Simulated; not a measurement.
# C2H6Cl2Zr: one molecule under many settings, part 2 of 2

Gaussian basis; the settings change from run to run. The steps go on from the part before.

## 7. wB97X/def2-mTZVPP

Set apart from the defaults: the search for lower states set to full.

Contents of in.yaml:

```yaml
crystal:
  periodic: [false, false, false]
  atoms:
    - {symbol: C, position_ang: [-0.992095, 0.506299, 1.398057]}
    - {symbol: Zr, position_ang: [-0.415338, 0.343200, -0.707859]}
    - {symbol: C, position_ang: [1.415972, -0.856597, -0.675535]}
    - {symbol: Cl, position_ang: [-2.074097, -0.858533, -1.845305]}
    - {symbol: Cl, position_ang: [0.108330, 2.482810, -1.506041]}
    - {symbol: H, position_ang: [-0.198213, 0.997071, 1.974080]}
    - {symbol: H, position_ang: [-1.158265, -0.490074, 1.825384]}
    - {symbol: H, position_ang: [-1.912151, 1.087394, 1.526083]}
    - {symbol: H, position_ang: [1.824701, -1.005374, -1.681253]}
    - {symbol: H, position_ang: [2.183363, -0.362520, -0.067205]}
    - {symbol: H, position_ang: [1.217793, -1.843678, -0.240406]}
basis:
  gaussian: {orbitals: def2-mTZVPP}
hamiltonian: {xc: {name: wB97X}}
scf: {lower_state_search: full}
output: {forces: true}
```

On the command line:

```
$ dft run in.yaml --threads 4 --pin off --events-out ev --progress --plain --max-ram 11315MiB
```

Standard output, cut to the lines that bear on the results:

```text
Functional definition: wB97X
  name "wB97X"
  cite "Chai & Head-Gordon, J. Chem. Phys. 128, 084106 (2008) doi:10.1063/1.2834918"
  cite "Becke, J. Chem. Phys. 107, 8554 (1997) doi:10.1063/1.475007"
[...]
  # The coefficients of nought are those of the uniform gas.
[...]
      + exact_x_lr(omega)
[...]
      + integral(e_c_pw_opposite_spin*poly(b97_u_opposite, 1, cos1, cos2, cos3, cos4))
1517 factors; integrals over basis functions are off by at most 1.3e-3 eV
390 factors; integrals over basis functions are off by at most 1.4e-5 eV
[...]
mean field -28502.54197835 eV, -1047.4490979874 hartree, gradient 1.7e-5 eV, S^2 0.000000; 3 other end points of the search recorded, 0 dependent functions left out
[...]
reference -28502.54193168 eV, -1047.4490962726 hartree; 32, 32 occupied and 123, 123 virtual orbitals, 1517 factors
Total energy: -28502.54193168 eV, -1047.4490962726 hartree
[...]
Atom 1 at    -0.415338     0.343200    -0.707859 Å, force     0.052125    -0.044356     0.088590 eV/Å
Atom 2 at     1.415972    -0.856597    -0.675535 Å, force     0.027699    -0.019662     0.021014 eV/Å
Atom 3 at    -2.074097    -0.858533    -1.845305 Å, force    -0.223539    -0.172423    -0.145473 eV/Å
Atom 4 at     0.108330     2.482810    -1.506041 Å, force     0.080234     0.291597    -0.098882 eV/Å
Atom 5 at    -0.198213     0.997071     1.974080 Å, force    -0.026299    -0.006827     0.030143 eV/Å
Atom 6 at    -1.158265    -0.490074     1.825384 Å, force    -0.007530     0.022198     0.033496 eV/Å
Atom 7 at    -1.912151     1.087394     1.526083 Å, force     0.007179    -0.007741     0.029855 eV/Å
Atom 8 at     1.824701    -1.005374    -1.681253 Å, force     0.021023    -0.015761     0.020016 eV/Å
Atom 9 at     2.183363    -0.362520    -0.067205 Å, force     0.021217    -0.034892    -0.011403 eV/Å
Atom 10 at     1.217793    -1.843678    -0.240406 Å, force     0.040748    -0.003217    -0.007508 eV/Å
Dipole moment:     0.174803    -0.144357     0.298199 e Å
```

Wall time 13 s (4 threads of Arm Neoverse V2, shared host); peak memory 0.57 GiB.

Largest force 0.318 eV/Å, dipole 1.80 D.

## 8. PBE0-DH/ANO-RCC-VTZP

Set apart from the defaults: multiplicity 3, relativity set to none.

Edit in.yaml of step 7 so:

```diff
@@ -15,5 +15,5 @@
 basis:
-  gaussian: {orbitals: def2-mTZVPP}
-hamiltonian: {xc: {name: wB97X}}
-scf: {lower_state_search: full}
+  gaussian: {orbitals: ANO-RCC-VTZP}
+magnetization: {spin_polarized: true, initial_magnetization: 2}
+hamiltonian: {xc: {name: PBE0-DH}, pseudopotentials: {relativity: none}}
 output: {forces: true}
```

Launched as before.

Standard output, cut to the lines that bear on the results:

```text
Functional definition: PBE0-DH
  name "PBE0-DH"
  cite "Brémond & Adamo, J. Chem. Phys. 135, 024106 (2011) doi:10.1063/1.3604569"
  cite "Perdew, Burke & Ernzerhof, Phys. Rev. Lett. 77, 3865 (1996) doi:10.1103/PhysRevLett.77.3865"
[...]
1761 factors; integrals over basis functions are off by at most 1.1e-3 eV
[...]
mean field -122264.81435660 eV, -4493.1490535373 hartree, gradient 7.6e-6 eV, S^2 2.007431; 8 other end points of the search recorded, 0 dependent functions left out
26 core orbitals not correlated: weight in the atoms' cores, before any rotation towards them, 1.000 or more for the frozen orbitals, at most 0.000 for the correlated occupied ones
reference -122264.81440993 eV, -4493.1490554973 hartree; 21, 19 occupied and 233, 235 virtual orbitals, 1761 factors
second order -37.05998106 eV of doubles, -0.00000000 eV of singles
[...]
WARN: the results are in doubt because the basis set is contracted for relativity, which is off
[...]
Atom 1 at    -0.415338     0.343200    -0.707859 Å, force    -0.988854     0.459009     1.780353 eV/Å
Atom 2 at     1.415972    -0.856597    -0.675535 Å, force     2.891478    -1.895941     0.215085 eV/Å
Atom 3 at    -2.074097    -0.858533    -1.845305 Å, force    -0.223370    -0.409645    -0.073682 eV/Å
Atom 4 at     0.108330     2.482810    -1.506041 Å, force     0.289383     0.375915     0.007075 eV/Å
Atom 5 at    -0.198213     0.997071     1.974080 Å, force    -0.114538    -0.132063    -0.069586 eV/Å
Atom 6 at    -1.158265    -0.490074     1.825384 Å, force     0.080036     0.167771    -0.039788 eV/Å
Atom 7 at    -1.912151     1.087394     1.526083 Å, force     0.115287    -0.065877    -0.054963 eV/Å
Atom 8 at     1.824701    -1.005374    -1.681253 Å, force    -0.788145     0.541049    -0.282387 eV/Å
Atom 9 at     2.183363    -0.362520    -0.067205 Å, force    -0.924533     0.645659     0.095498 eV/Å
Atom 10 at     1.217793    -1.843678    -0.240406 Å, force    -0.977347     0.570848     0.088100 eV/Å
Dipole moment:     1.011208    -0.685016     0.237260 e Å
In doubt: the basis set is contracted for relativity, which is off
```

It took 3.1 min on 4 threads of Arm Neoverse V2, shared host; peak memory 2.1 GiB.

Largest force 3.464 eV/Å, dipole 5.98 D, ⟨S²⟩ 2.007. The log holds a warning on this run.

## 9. SVWN5/def2-mTZVPP

Set apart from the defaults: coordinates scaled by 1.05, relativity set to scalar, the search for lower states set to full.

Contents of in.yaml:

```yaml
crystal:
  periodic: [false, false, false]
  atoms:
    - {symbol: C, position_ang: [-1.041700, 0.531614, 1.467960]}
    - {symbol: Zr, position_ang: [-0.436105, 0.360360, -0.743252]}
    - {symbol: C, position_ang: [1.486770, -0.899427, -0.709311]}
    - {symbol: Cl, position_ang: [-2.177802, -0.901459, -1.937570]}
    - {symbol: Cl, position_ang: [0.113747, 2.606951, -1.581343]}
    - {symbol: H, position_ang: [-0.208123, 1.046925, 2.072784]}
    - {symbol: H, position_ang: [-1.216179, -0.514577, 1.916653]}
    - {symbol: H, position_ang: [-2.007758, 1.141764, 1.602387]}
    - {symbol: H, position_ang: [1.915936, -1.055642, -1.765316]}
    - {symbol: H, position_ang: [2.292531, -0.380646, -0.070565]}
    - {symbol: H, position_ang: [1.278683, -1.935862, -0.252427]}
basis:
  gaussian: {orbitals: def2-mTZVPP}
hamiltonian: {xc: {name: SVWN5}, pseudopotentials: {relativity: scalar}}
scf: {lower_state_search: full}
output: {forces: true}
```

Same command.

Standard output, cut to the lines that bear on the results:

```text
Functional definition: SVWN5
  name "SVWN5"
  cite "Dirac, Proc. Camb. Phil. Soc. 26, 376 (1930) doi:10.1017/S0305004100016108"
  cite "Slater, Phys. Rev. 81, 385 (1951) doi:10.1103/PhysRev.81.385"
  cite "Vosko, Wilk & Nusair, Can. J. Phys. 58, 1200 (1980) doi:10.1139/p80-159"
[...]
1561 factors; their error is unknown
[...]
mean field -28467.20273429 eV, -1046.1504047223 hartree, gradient 3.7e-5 eV, S^2 0.000000; 3 other end points of the search recorded, 0 dependent functions left out
[...]
reference -28467.20279541 eV, -1046.1504069681 hartree; 32, 32 occupied and 123, 123 virtual orbitals, 1561 factors
Total energy: -28467.20279541 eV, -1046.1504069681 hartree
Relativity: scalar
Atom 0 at    -1.041700     0.531614     1.467960 Å, force     0.061468    -0.032275    -0.085235 eV/Å
Atom 1 at    -0.436105     0.360360    -0.743252 Å, force     0.041702    -0.035401     0.070381 eV/Å
Atom 2 at     1.486770    -0.899427    -0.709311 Å, force    -0.087717     0.054387     0.042289 eV/Å
Atom 3 at    -2.177802    -0.901459    -1.937570 Å, force     1.147127     0.813119     0.799085 eV/Å
Atom 4 at     0.113747     2.606951    -1.581343 Å, force    -0.346375    -1.474341     0.566454 eV/Å
Atom 5 at    -0.208123     1.046925     2.072784 Å, force    -0.900266    -0.560104    -0.673629 eV/Å
Atom 6 at    -1.216179    -0.514577     1.916653 Å, force     0.193492     1.133895    -0.503751 eV/Å
Atom 7 at    -2.007758     1.141764     1.602387 Å, force     1.058267    -0.665835    -0.173932 eV/Å
Atom 8 at     1.915936    -1.055642    -1.765316 Å, force    -0.490654     0.185695     1.149710 eV/Å
Atom 9 at     2.292531    -0.380646    -0.070565 Å, force    -0.888680    -0.554359    -0.694427 eV/Å
Atom 10 at     1.278683    -1.935862    -0.252427 Å, force     0.211636     1.135219    -0.496946 eV/Å
Dipole moment:     0.192130    -0.158688     0.327684 e Å
```

It took 2.7 s on 4 threads of Arm Neoverse V2, shared host; peak memory 0.38 GiB.

Largest force 1.617 eV/Å, dipole 1.98 D.

## 10. B97/STO-3G

Set apart from the defaults: high accuracy.

Contents of in.yaml:

```yaml
crystal:
  periodic: [false, false, false]
  atoms:
    - {symbol: C, position_ang: [-0.992095, 0.506299, 1.398057]}
    - {symbol: Zr, position_ang: [-0.415338, 0.343200, -0.707859]}
    - {symbol: C, position_ang: [1.415972, -0.856597, -0.675535]}
    - {symbol: Cl, position_ang: [-2.074097, -0.858533, -1.845305]}
    - {symbol: Cl, position_ang: [0.108330, 2.482810, -1.506041]}
    - {symbol: H, position_ang: [-0.198213, 0.997071, 1.974080]}
    - {symbol: H, position_ang: [-1.158265, -0.490074, 1.825384]}
    - {symbol: H, position_ang: [-1.912151, 1.087394, 1.526083]}
    - {symbol: H, position_ang: [1.824701, -1.005374, -1.681253]}
    - {symbol: H, position_ang: [2.183363, -0.362520, -0.067205]}
    - {symbol: H, position_ang: [1.217793, -1.843678, -0.240406]}
basis:
  gaussian: {orbitals: STO-3G}
hamiltonian: {xc: {name: B97}}
accuracy: high
```

Same command.

Standard output, cut to the lines that bear on the results:

```text
Functional definition: B97
  name "B97"
  cite "Becke, J. Chem. Phys. 107, 8554 (1997) doi:10.1063/1.475007"
[...]
      + integral(e_c_pw_opposite_spin*poly(b97_u_opposite, cos0, cos1, cos2))
1299 factors; integrals over basis functions are off by at most 3.7e-9 eV
[...]
mean field -122291.54543334 eV, -4494.1314024887 hartree, gradient 2.2e-8 eV, S^2 0.000000; 0 other end points of the search recorded, 0 dependent functions left out
reference -122291.54543497 eV, -4494.1314025486 hartree; 46, 46 occupied and 15, 15 virtual orbitals, 1299 factors
Total energy: -122291.54543497 eV, -4494.1314025486 hartree
```

Run time: 7.5 s. Hardware: 4 threads of Arm Neoverse V2, shared host; peak memory 0.59 GiB.

## 11. The runs in one table

```csv
level,charge,multiplicity,geometry,functions,energy (eV),time
wB97/def2-TZVPP,1,2,shaken,286,-28492.901,53 s
HSE06/STO-3G,0,1,shaken,61,-122280.040,2.3 s
RPBE/def2-mTZVPP,0,1,relaxed,155,-28502.402,1.8 s
revPBE0/x2c-TZVPPall,1,2,shaken,309,-125198.905,1.8 min
r2SCAN/def2-TZVPD,0,1,"relaxed, point charge",260,-28502.050,7.5 s
wB97X/def2-mTZVPP,0,1,relaxed,155,-28502.542,13 s
PBE0-DH/ANO-RCC-VTZP,0,3,relaxed,280,-122269.447,3.1 min
SVWN5/def2-mTZVPP,0,1,scaled,155,-28467.203,2.7 s
B97/STO-3G,0,1,relaxed,61,-122291.545,7.5 s
```

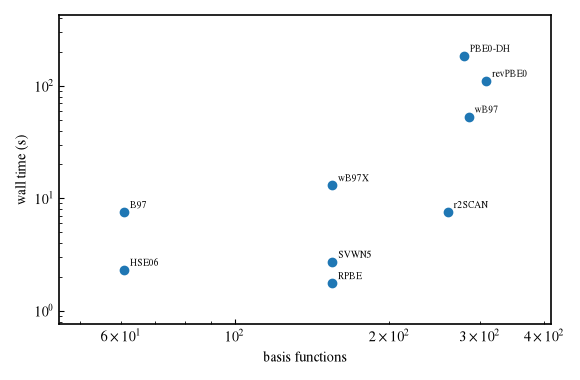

Wall time against the number of basis functions (shared host).

## 12. What came out

This closing draws on all 2 parts.

| quantity | value |
| --- | --- |
| runs | 9 |
| quickest | RPBE/def2-mTZVPP, 1.8 s |
| slowest | PBE0-DH/ANO-RCC-VTZP, 3.1 min |
| spread of total energies, same state and geometry | 93789.1 eV |
| dipole, same state and geometry | 1.67 to 1.80 D |

**Reading.** Run time spans a factor of 105, from RPBE/def2-mTZVPP to PBE0-DH/ANO-RCC-VTZP. The jobs differ in tasks and options as well as level. The totals spread over 93789 eV; they can't be compared across methods or bases. At the PBE0-D4/def2-TZVP geometry and in the same state, the sound runs without point charges leave forces up to 0.60 eV/Å (RPBE/def2-mTZVPP), against 1.6 eV/Å where the atoms were moved.
